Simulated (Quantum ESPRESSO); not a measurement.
# Neighbours in BaSn₂, shell by shell

BaSn₂ in the trigonal space group P3̄m1, with a = 4.759 Å and c = 5.586 Å. This is the relaxed structure, by PBE in Quantum ESPRESSO.

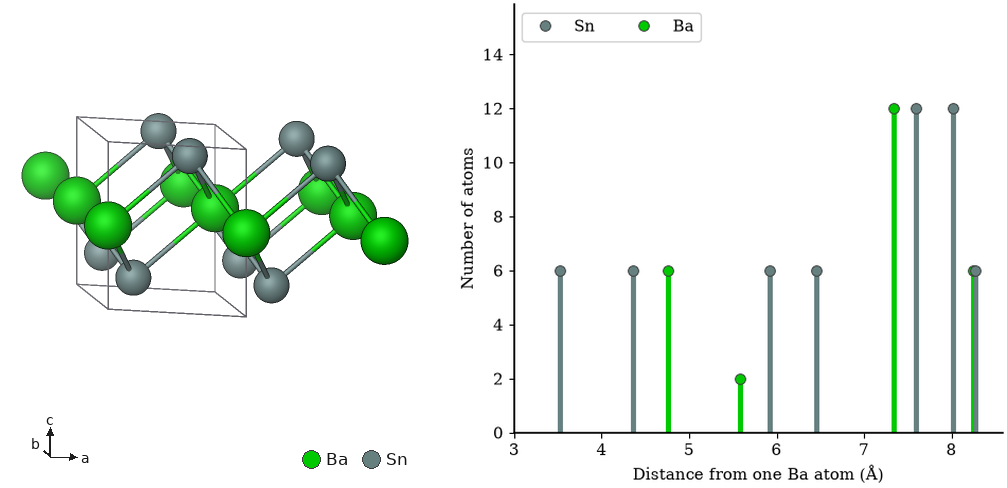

Counting outward from one Ba, the atoms come in shells: 6 Sn at 3.53 Å, 6 Sn at 4.35 Å, 6 Ba at 4.76 Å and 2 Ba at 5.59 Å. These are the distances at which a pair distribution function of the crystal peaks. The nearest other Ba atoms lie 4.76 Å away, 1.35 times as far as the first shell.

```
distance (Å)  element  atoms
       3.526       Sn      6
       4.352       Sn      6
       4.759       Ba      6
       5.586       Ba      2
       5.923       Sn      6
       6.449       Sn      6
       7.338       Ba     12
       7.598       Sn     12
       8.015       Sn     12
       8.243       Ba      6
       8.267       Sn      6
```

Cost of the run (Quantum ESPRESSO's pw.x, cell relaxation, PBE, BaSn2, 3 atoms, k-mesh 9×9×6, cutoff 884.4 eV): 5.3 min of wall time on 8 MPI ranks of Arm Neoverse V2, shared host.

[This study's Quantum ESPRESSO runs used version 7.5.]
